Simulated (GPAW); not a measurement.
# Quasiparticle gap of Li3OBr (Pm-3m) in GPAW, part 2 of 2

Wanted: ground state, empty states, screening and self-energy for Li3OBr (Pm-3m).

GPAW 26.7.0; LDA and many-body steps on it, plane waves. Known limits of the many-body steps: not at the basis limit; no spin-orbit coupling; coarse k mesh.

So far. Step 2 (Ground state): The gap is direct, at (0.500, 0.500, 0.000). Step 3 (Empty states on the mesh, 4×4×4 mesh, 405 bands): On this mesh the gap is 4.232 eV.

## (4) Screening and self-energy, 4×4×4 mesh, 183 bands, screening to 120 eV

Now the one-shot GW correction: screening in the RPA, then the self-energy of the levels asked for.

This step: G0W0 on LDA, plane waves, PAW.

Contents of run.py:

```python
import json
import numpy as np
from gpaw.mpi import world
from gpaw.response.g0w0 import G0W0

gw = G0W0('full.gpw',
    filename='gw',
    kpts=[0, 7],
    bands=(6, 10),
    ecut=120,
    nbands=183,
    integrate_gamma='WS',
    ppa=True)
gw.calculate()
res = {mode: {k: v for k, v in r.items() if k != 'sigma_eskwn'}
       for mode, r in gw.all_results.items()}

if world.rank == 0:
    with open('result.json', 'w') as f:
        json.dump(res, f, default=lambda x: x.tolist())
```

On the command line:

```
> mpirun -n 4 gpaw python run.py
```

Numbers of over 12 decimals in the logs are rounded to 6 here.

The program printed:

```text
Using integrator: PointIntegrator
FrequencyGridDescriptor(from 0.000+0.000j to 0.000+27.211j eV, 2 points)
Nonperiodic BCs:  [False False False]
Using integrator: PointIntegrator
FrequencyGridDescriptor(from 0.000+0.000j to 0.000+27.211j eV, 2 points)
Nonperiodic BCs:  [False False False]
  ___  _ _ _
 |   || | | |
 | | || | | |
 |__ ||_____|
 |___|

BZ k-points: Symmetries present (total): 48

  [... matrices ...]
64 k-points: 4 x 4 x 4 Monkhorst-Pack grid + [1/8,1/8,1/8]
10 k-points in the irreducible part of the Brillouin zone
       k-points in crystal coordinates                weights
   0:     0.00000000    0.00000000    0.00000000          1/64
   1:     0.25000000    0.00000000    0.00000000          6/64
   2:     0.25000000    0.25000000    0.00000000         12/64
   3:     0.25000000    0.25000000    0.25000000          8/64
   4:     0.50000000    0.00000000    0.00000000          3/64
   5:     0.50000000    0.25000000    0.00000000         12/64
   6:     0.50000000    0.25000000    0.25000000         12/64
   7:     0.50000000    0.50000000    0.00000000          3/64
   8:     0.50000000    0.50000000    0.25000000          6/64
   9:     0.50000000    0.50000000    0.50000000          1/64

Distributing spins, k-points and bands (1 x 2 x 4) over 4 processes
Number of blocks: 1

Quasi particle states:
k-points (IBZ indices): [0, 7]
Band range: (6, 10)
  [... matrices ...]
Computational parameters:
Plane wave cut-off: 120 eV
Number of bands: 183
Coulomb cutoff: None
Broadening: 0.1 eV

fxc modes: GW
Kernel: RPA
Using Godby-Needs plasmon-pole approximation:
  Fitting energy: i*E0, E0 = 1.000 Hartree
Summing all q:

Calculating screened Coulomb potential
No Coulomb truncation
FrequencyGridDescriptor(from 0.000+0.000j to 0.000+27.211j eV, 2 points)
Removing empty qpoint cache files...

Calculating chi0 body with:
    Ground state adapter containing:
    Number of spins: 1
    Number of kpoints: 64
    Number of irreducible kpoints: 10
    Number of completely occupied states: 8
    Number of partially occupied states: 8
    Occupied states memory: 1.6875 M / cpu

    Linear response parametrization:
    q_c: [0.0, 0.0, 0.0]
    Number of frequency points: 2
    Planewave cutoff: 120.0
    Number of bands: 183
    Number of planewaves: 179
    Broadening (eta): 1e-06
    comm.size: 4
    kncomm.size: 4
    blockcomm.size: 1

    Memory estimate of potentially large arrays:
        chi0_wGG: 0.977814 M / cpu
Integrating chi0 body.

Symmetries of q_c:
    Direct symmetries (Uq -> q): 48
    Indirect symmetries (TUq -> q): 0
In total 48 allowed symmetries.

  [... matrices ...]
10 groups of equivalent kpoints. 84.375% reduction.

Integral kind: response function
Integrating chi0 head and wings.

Symmetries of q_c:
    Direct symmetries (Uq -> q): 48
    Indirect symmetries (TUq -> q): 0
In total 48 allowed symmetries.

  [... matrices ...]
10 groups of equivalent kpoints. 84.375% reduction.

Integral kind: response function wings

Calculating chi0 body with:
    Ground state adapter containing:
    Number of spins: 1
    Number of kpoints: 64
    Number of irreducible kpoints: 10
    Number of completely occupied states: 8
    Number of partially occupied states: 8
    Occupied states memory: 1.6875 M / cpu

    Linear response parametrization:
[... the further q-points ...]

Results:
f:      Occupation numbers
eps:     KS-eigenvalues [eV]
vxc:     KS vxc [eV]
exx:     Exact exchange [eV]
sigma:   Self-energies [eV]
dsigma:  Self-energy derivatives
Z:       Renormalization factors
qp:      QP-energies [eV]

k-point 0 (0): (0.000, 0.000, 0.000)                GW
band       f     eps     vxc     exx   sigma  dsigma       Z      qp
                                                                   GW
   6   1.000   1.675 -18.736 -23.383   3.437  -0.288   0.776   0.736
   7   1.000   1.675 -18.736 -23.385   3.437  -0.288   0.776   0.735
   8   0.000   6.562 -12.111  -7.303  -3.520  -0.195   0.837   7.640
   9   0.000   8.252  -9.269  -4.571  -3.621  -0.189   0.841   9.157

k-point 1 (7): (0.500, 0.500, 0.000)                GW
band       f     eps     vxc     exx   sigma  dsigma       Z      qp
                                                                   GW
   6   1.000   2.111 -19.511 -24.401   3.704  -0.297   0.771   1.197
   7   1.000   2.111 -19.511 -24.401   3.704  -0.297   0.771   1.197
   8   0.000   6.343  -9.517  -4.730  -3.467  -0.184   0.845   7.458
   9   0.000   8.044 -10.853  -6.024  -3.558  -0.194   0.837   9.108
```

Elapsed: 68 s, on 4 MPI ranks of Arm Neoverse V2, shared host; peak memory 1.2 GiB; 4.6 min of CPU time.

Numbers from this step:

```yaml
g0w0_gap_on_the_points_computed: 6.261 eV
least_direct_g0w0_gap_on_the_computed_points: 6.261 eV
z_at_the_valence_top: 0.7709
z_at_the_conduction_bottom: 0.8447
starting_gap_on_the_mesh: 4.232 eV
k_of_the_valence_top: 0.5, 0.5, 0
k_of_the_conduction_bottom: 0.5, 0.5, 0
```

The gap on the mesh goes from 4.23 eV to 6.26 eV, a correction of +2.03 eV.

Limits: finite bands, cutoff and mesh; no spin-orbit coupling; coarse k mesh. v1 is the top filled band, c1 the lowest empty one. Levels before and after the correction, in eV, zero at the valence-band top of each column:

|  | conduction bottom | valence top |
| --- | --- | --- |
| Kohn-Sham | 4.23 | 0.00 |
| G0W0 | 6.26 | 0.00 |

```csv
,level,energy (eV)
Kohn-Sham,(0.5 0.5 0) v2-v1,0.000
Kohn-Sham,(0.5 0.5 0) c1,4.232
Kohn-Sham,(0.5 0.5 0) c2,5.933
G0W0,(0.5 0.5 0) v2-v1,0.000
G0W0,(0.5 0.5 0) c1,6.261
G0W0,(0.5 0.5 0) c2,7.912
```

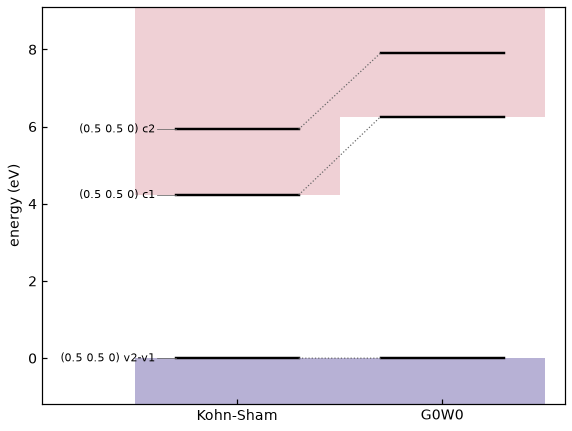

Levels before and after the correction. Shaded: valence and conduction bands.

## (5) Where the time went

Times are wall times on 4 MPI ranks of Arm Neoverse V2, shared host, good to a factor of about two.

| step | time | share | memory (GiB) |
| --- | --- | --- | --- |
| ground state | 5.3 s | 5 % | 0.67 |
| empty states on the mesh | 29 s | 28 % | 2.0 |
| screening and self-energy | 68 s | 67 % | 1.2 |

## (6) Outcome

```yaml
lda_gap: 4.23 eV, direct
g0w0_gap_on_the_mesh: 6.26 eV
gw_settings: 4×4×4 mesh, 183 bands, screening to 120 eV, Godby-Needs plasmon pole
known_limits: not at the basis limit; no spin-orbit coupling; coarse k mesh
```

What this shows: G0W0 moves the gap on the mesh from 4.23 eV to 6.26 eV (+2.03 eV), with Z of 0.77 and 0.84 at the edges. Only 2 of the mesh's irreducible points were corrected, so a valley elsewhere could overtake. The dearest step here is «screening and self-energy». Bands and cutoff are finite, so the gap is not at the basis limit. The miss can reach some tenths of an eV and take either sign; the mesh is an error of its own. These stock PAW sets were not made for GW; the filled d or f shell of Br lies in the frozen core, which bears on start and correction. In the G0W0 run levels were corrected at 2 k points alone, so a gap called «on the mesh» is the least over those, and an edge elsewhere would be missed. The 4×4×4 mesh is coarse for this cell, which bears on the long-range parts of exchange and screening. The many-body steps are scalar-relativistic: spin-orbit coupling is not in them.

[Paths, hosts, dates, memory and timing lines, banners, echoed tables and standing remarks are left out of the program output.]

[Logs are printed without paths, hosts, clocks, repeated set-up lines and the standing remarks that a program may print on its own settings, such as how far it seeks lower states.]

[Runs of the session that timed out or met a known fault of the program may be left out.]

[Hosts, paths, dates, database ids (printed as entryN), source tags and the programs' standing remarks are cut or masked in the printed files.]
